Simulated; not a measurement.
## Ga2O3 (R-3c):V_Ga-H, thermodynamic levels from a 80-atom cell

Charge states of V_Ga-H in Ga2O3 (R-3c), set against the band edges. Model: a cell of 80 host atoms with 1 Ga taken out and 1 H put in.

Method: place-levels on PBEsol runs: charge-transition levels and formation energies with image-charge correction and potential alignment at the atomic sites; PAW set soft_1.

## 1. Starting point

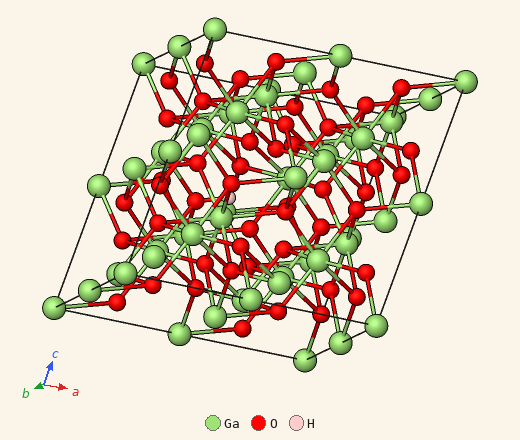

The starting structure, seen from a free direction (gallium green, oxygen red, hydrogen pink). Bonds to atoms that aren't drawn are left out. Some periodic images of atoms are drawn too.

The cell holds 80 atoms: 31 Ga, 48 O and 1 H. Cell: a = 10.665 Å, b = 10.665 Å, c = 10.665 Å, α = 55.9°, β = 55.9°, γ = 55.9°. It derives from Ga2O3 (space group R-3c). Nearest the centre at fractional (0.572, 0.572, 0.572): H80 at 0.93 Å, O57 at 1.93 Å, O35 at 1.93 Å, O66 at 1.93 Å, O68 at 2.08 Å, O39 at 2.08 Å, O60 at 2.08 Å, Ga73 at 2.84 Å.

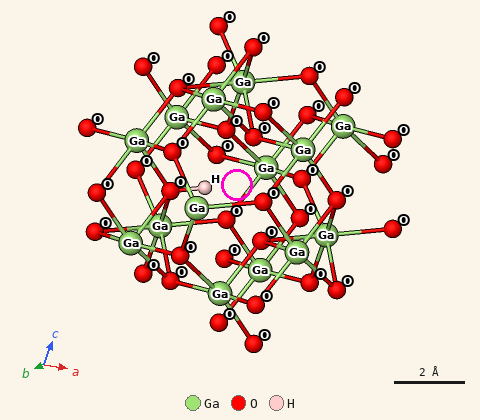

The atoms within 5 Å of the centre. A ring marks the centre wherever it is empty.

As a file:

```xyz
80
Lattice="5.0010 2.8873 8.9658 -5.0010 2.8873 8.9658 0.0000 -5.7747 8.9658" Properties=species:S:1:pos:R:3 pbc="T T T"
Ga    0.0000    0.0000   11.5084
Ga    0.0000    0.0000    8.6647
Ga    0.0000    0.0000    1.9403
Ga    0.0000    0.0000    4.7840
O     0.7571    1.5760    5.6036
O     0.9863   -1.4437    5.6036
O    -1.7434   -0.1323    5.6036
O    -0.7571   -1.5760    7.8451
O     1.7434    0.1323    7.8451
O    -0.9863    1.4437    7.8451
Ga    0.0000   -2.8873   15.9913
Ga    0.0000   -2.8873   13.1476
Ga    0.0000   -2.8873    6.4232
Ga    0.0000   -2.8873    9.2670
O     0.7571   -1.3114   10.0866
O     0.9863   -4.3310   10.0866
O    -1.7434   -3.0197   10.0866
O    -0.7571   -4.4633   12.3280
O     1.7434   -2.7550   12.3280
O    -0.9863   -1.4437   12.3280
Ga   -2.5005    1.4437   15.9913
Ga   -2.5005    1.4437   13.1476
Ga   -2.5005    1.4437    6.4232
Ga   -2.5005    1.4437    9.2670
O    -1.7434    3.0197   10.0866
O    -1.5142    0.0000   10.0866
O    -4.2439    1.3114   10.0866
O    -3.2576   -0.1323   12.3280
O    -0.7571    1.5760   12.3280
O    -3.4868    2.8873   12.3280
Ga   -2.5005   -1.4437   20.4742
Ga   -2.5005   -1.4437   17.6305
Ga   -2.5005   -1.4437   10.9061
Ga   -2.5005   -1.4437   13.7499
O    -1.7434    0.1323   14.5695
O    -1.5142   -2.8873   14.5695
O    -4.2439   -1.5760   14.5695
O    -3.2576   -3.0197   16.8109
O    -0.7571   -1.3114   16.8109
O    -3.4868    0.0000   16.8109
Ga    2.5005    1.4437   15.9913
Ga    2.5005    1.4437   13.1476
Ga    2.5005    1.4437    6.4232
Ga    2.5005    1.4437    9.2670
O     3.2576    3.0197   10.0866
O     3.4868    0.0000   10.0866
O     0.7571    1.3114   10.0866
O     1.7434   -0.1323   12.3280
O     4.2439    1.5760   12.3280
O     1.5142    2.8873   12.3280
Ga    2.5005   -1.4437   20.4742
Ga    2.5005   -1.4437   17.6305
Ga    2.5005   -1.4437   10.9061
Ga    2.5005   -1.4437   13.7499
O     3.2576    0.1323   14.5695
O     3.4868   -2.8873   14.5695
O     0.7571   -1.5760   14.5695
O     1.7434   -3.0197   16.8109
O     4.2439   -1.3114   16.8109
O     1.5142    0.0000   16.8109
Ga    0.0000    2.8873   20.4742
Ga    0.0000    2.8873   17.6305
Ga    0.0000    2.8873   10.9061
Ga    0.0000    2.8873   13.7499
O     0.7571    4.4633   14.5695
O     0.9863    1.4437   14.5695
O    -1.7434    2.7550   14.5695
O    -0.7571    1.3114   16.8109
O     1.7434    3.0197   16.8109
O    -0.9863    4.3310   16.8109
Ga    0.0000    0.0000   24.9572
Ga    0.0000    0.0000   22.1134
Ga    0.0000    0.0000   18.2328
O     0.7571    1.5760   19.0524
O     0.9863   -1.4437   19.0524
O    -1.7434   -0.1323   19.0524
O    -0.7571   -1.5760   21.2938
O     1.7434    0.1323   21.2938
O    -0.9863    1.4437   21.2938
H    -0.8395    0.0629   14.9952
```

Known beforehand: the electronic dielectric constant, (4.48, 4.48, 4.34), and the static one, (13.08, 13.08, 18.82), from a response run on this crystal (DFPT, PBEsol) at that run's own cell.

The cell's shortest repeat is 10.0 Å.

## 2. What was run first

A transition level is the Fermi level at which two charge states cost the same, so each charge needs its own total energy, at its own relaxed structure.

Each atom starts 0.05 Å or so off its site in a random direction. Forces are taken at one point at (¼, ¼, ¼). The cell holds 2 electrons more than the neutral one, with a uniform background that keeps it neutral on the whole.

The sampling was tested on the host first: at the k-points planned (1x1x1 shifted 0.25 0.25 0.25) its energy lies 0.008 eV an atom from the dense-mesh value, under the bound of 0.02 eV set for this test; that bounds the host's error, not the defect's.

One state's input; the others differ in charge, spin, start and seed, and in occupations where the table says so.

Contents of qm2.relax/input.yaml:

```yaml
crystal:
  lattice:
    - [2.50051634, 1.4436738, 4.48291352]
    - [-2.50051634, 1.4436738, 4.48291352]
    - [0.0, -2.88734754, 4.48291354]
  atoms:
    - { symbol: Ga, position: [0.85572467, 0.85572467, 0.85572467] }
    - { symbol: Ga, position: [0.64427533, 0.64427533, 0.64427533] }
    - { symbol: Ga, position: [0.14427533, 0.14427533, 0.14427533] }
    - { symbol: Ga, position: [0.35572467, 0.35572467, 0.35572467] }
    - { symbol: O, position: [0.75, 0.4472156, 0.0527844] }
    - { symbol: O, position: [0.4472156, 0.0527844, 0.75] }
    - { symbol: O, position: [0.0527844, 0.75, 0.4472156] }
    - { symbol: O, position: [0.25, 0.5527844, 0.9472156] }
    - { symbol: O, position: [0.9472156, 0.25, 0.5527844] }
    - { symbol: O, position: [0.5527844, 0.9472156, 0.25] }
  supercell: [2, 2, 2]
  defects:
    - { vacancy: 72 }
    - { interstitial: { symbol: H, position: [0.477196, 0.645057, 0.550226] } }
total_charge: -2
basis:
  ecutwfc: 420
  xc_grid: 2
hamiltonian:
  xc: pbesol
  pseudopotentials: { kind: paw, paw: { folder: soft_1 }, xc_functional: pbe }
kpoints:
  mp_grid: { grid: [1, 1, 1], shift: [0.25, 0.25, 0.25] }
scf:
  occupations: { method: fixed }
  max_iter: 80
output:
  forces: true
  charged_corrections:
    epsilon: [4.48, 4.48, 4.34]
    static_epsilon: [13.08, 13.08, 18.82]
    defect_position: [0.572138, 0.572138, 0.572138]
relax:
  f_tol: 0.02
  max_steps: 80
  random_displacement: { amplitude: 0.05, seed: 120 }
checkpoint:
  write: "../qm2.relax.run"
  compress: false
  write_wavefunctions: true
  write_every: 100000
```

Launch:

```sh
> dft run input.yaml --threads 4 --pin off --max-ram 15073MiB --backend cpu --events-out ev --progress --plain --runs-dir out
```

The relaxed structure is kept and the sampling changed to a 2×2×2 shifted mesh.

The run of this state that the levels use, under PBEsol:

Contents of qm2.point/input.yaml:

```yaml
crystal:
  checkpoint: "../qm2.relax.run"
  host: checkpoint
total_charge: -2
basis:
  ecutwfc: 420
  xc_grid: 2
hamiltonian:
  xc: pbesol
  pseudopotentials: { kind: paw, paw: { folder: soft_1 }, xc_functional: pbe }
kpoints:
  mp_grid: { grid: [2, 2, 2], shift: [0.5, 0.5, 0.5] }
scf:
  occupations: { method: fermi_dirac, width: 0.01 }
  max_iter: 80
output:
  forces: true
  eigenvalues: true
  charged_corrections:
    epsilon: [4.48, 4.48, 4.34]
    static_epsilon: [13.08, 13.08, 18.82]
    defect_position: [0.572138, 0.572138, 0.572138]
  eigenstates: { localisation: true }
  populations: true
  band_densities: [{ bands: [v1, v1] }, { bands: [c1, c1] }]
  write_density: true
  write_potential: true
  volumetric_format: npy
checkpoint:
  read: "../qm2.relax.run"
  write: "../qm2.point.run"
  compress: false
  write_wavefunctions: false
  write_every: 100000
```

Relaxations under PBEsol at one point at (¼, ¼, ¼); times on 4 threads of Arm Neoverse V1, shared host:

```csv
charge,moment (μB),occupations,outcome,steps,largest displacement against the far atoms (Å),time
−2,0,fixed,converged,6,0.37,2 min
−2,2,fixed,converged,8,0.35,8 min
−1,1,fixed,converged,8,0.34,9 min
0,0,fixed,converged,8,0.35,4 min
0,2,fixed,converged,8,0.35,11 min
+1,1,fixed,converged,8,0.37,8.3 min
```

Single points under PBEsol at a 2×2×2 shifted mesh; times on 4 threads of Arm Neoverse V1, shared host:

```
charge  moment (μB)  occupations    outcome     time
    −2            0  fermi-dirac  converged  2.4 min
    −2            2  fermi-dirac  converged  6.4 min
    −1            1  fermi-dirac  converged  6.6 min
     0            0  fermi-dirac  converged  3.6 min
     0            2  fermi-dirac  converged  7.9 min
    +1            1  fermi-dirac  converged  6.9 min
```

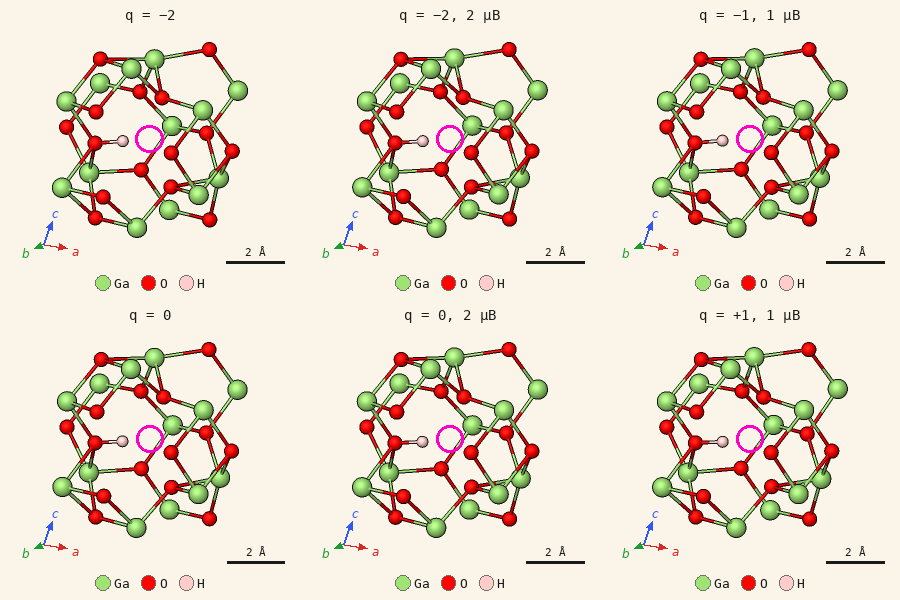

The structures near the centre after relaxation with PBEsol, by charge. A ring marks the centre wherever it is empty.

Distances (Å) from the ideal centre to the nearest atoms after relaxation with PBEsol:

| charge | moment (μB) | 1. | 2. | 3. | 4. | 5. | 6. |
| --- | --- | --- | --- | --- | --- | --- | --- |
| −2 | 0 | H 1.05 | O 1.92 | O 2.02 | O 2.03 | O 2.20 | O 2.21 |
| −2 | 2 | H 1.05 | O 1.92 | O 2.03 | O 2.04 | O 2.20 | O 2.20 |
| −1 | 1 | H 1.06 | O 1.95 | O 2.03 | O 2.04 | O 2.20 | O 2.20 |
| 0 | 0 | H 1.08 | O 1.95 | O 2.03 | O 2.05 | O 2.22 | O 2.22 |
| 0 | 2 | H 1.07 | O 1.94 | O 2.03 | O 2.04 | O 2.21 | O 2.22 |
| +1 | 1 | H 1.07 | O 1.92 | O 2.02 | O 2.03 | O 2.24 | O 2.26 |

(Part 1 of 2 ends here.)

[Logs are printed without paths, hosts, clocks, repeated set-up lines and the standing remarks that a program may print on its own settings, such as how far it seeks lower states.]

[Hosts, paths, dates, database ids (printed as entryN), source tags and the programs' standing remarks are cut or masked in the printed files.]

[Where a table of states has a column of steps, it counts the stored structures, which are thinned; the runs took as many ionic steps or more.]

[A defect's name tells the site on which it was built; relaxed atoms can leave that site.]

[For some hosts the program warned that the k-mesh of the response run may be too coarse for force constants and the static dielectric constant; such warnings are not shown here.]
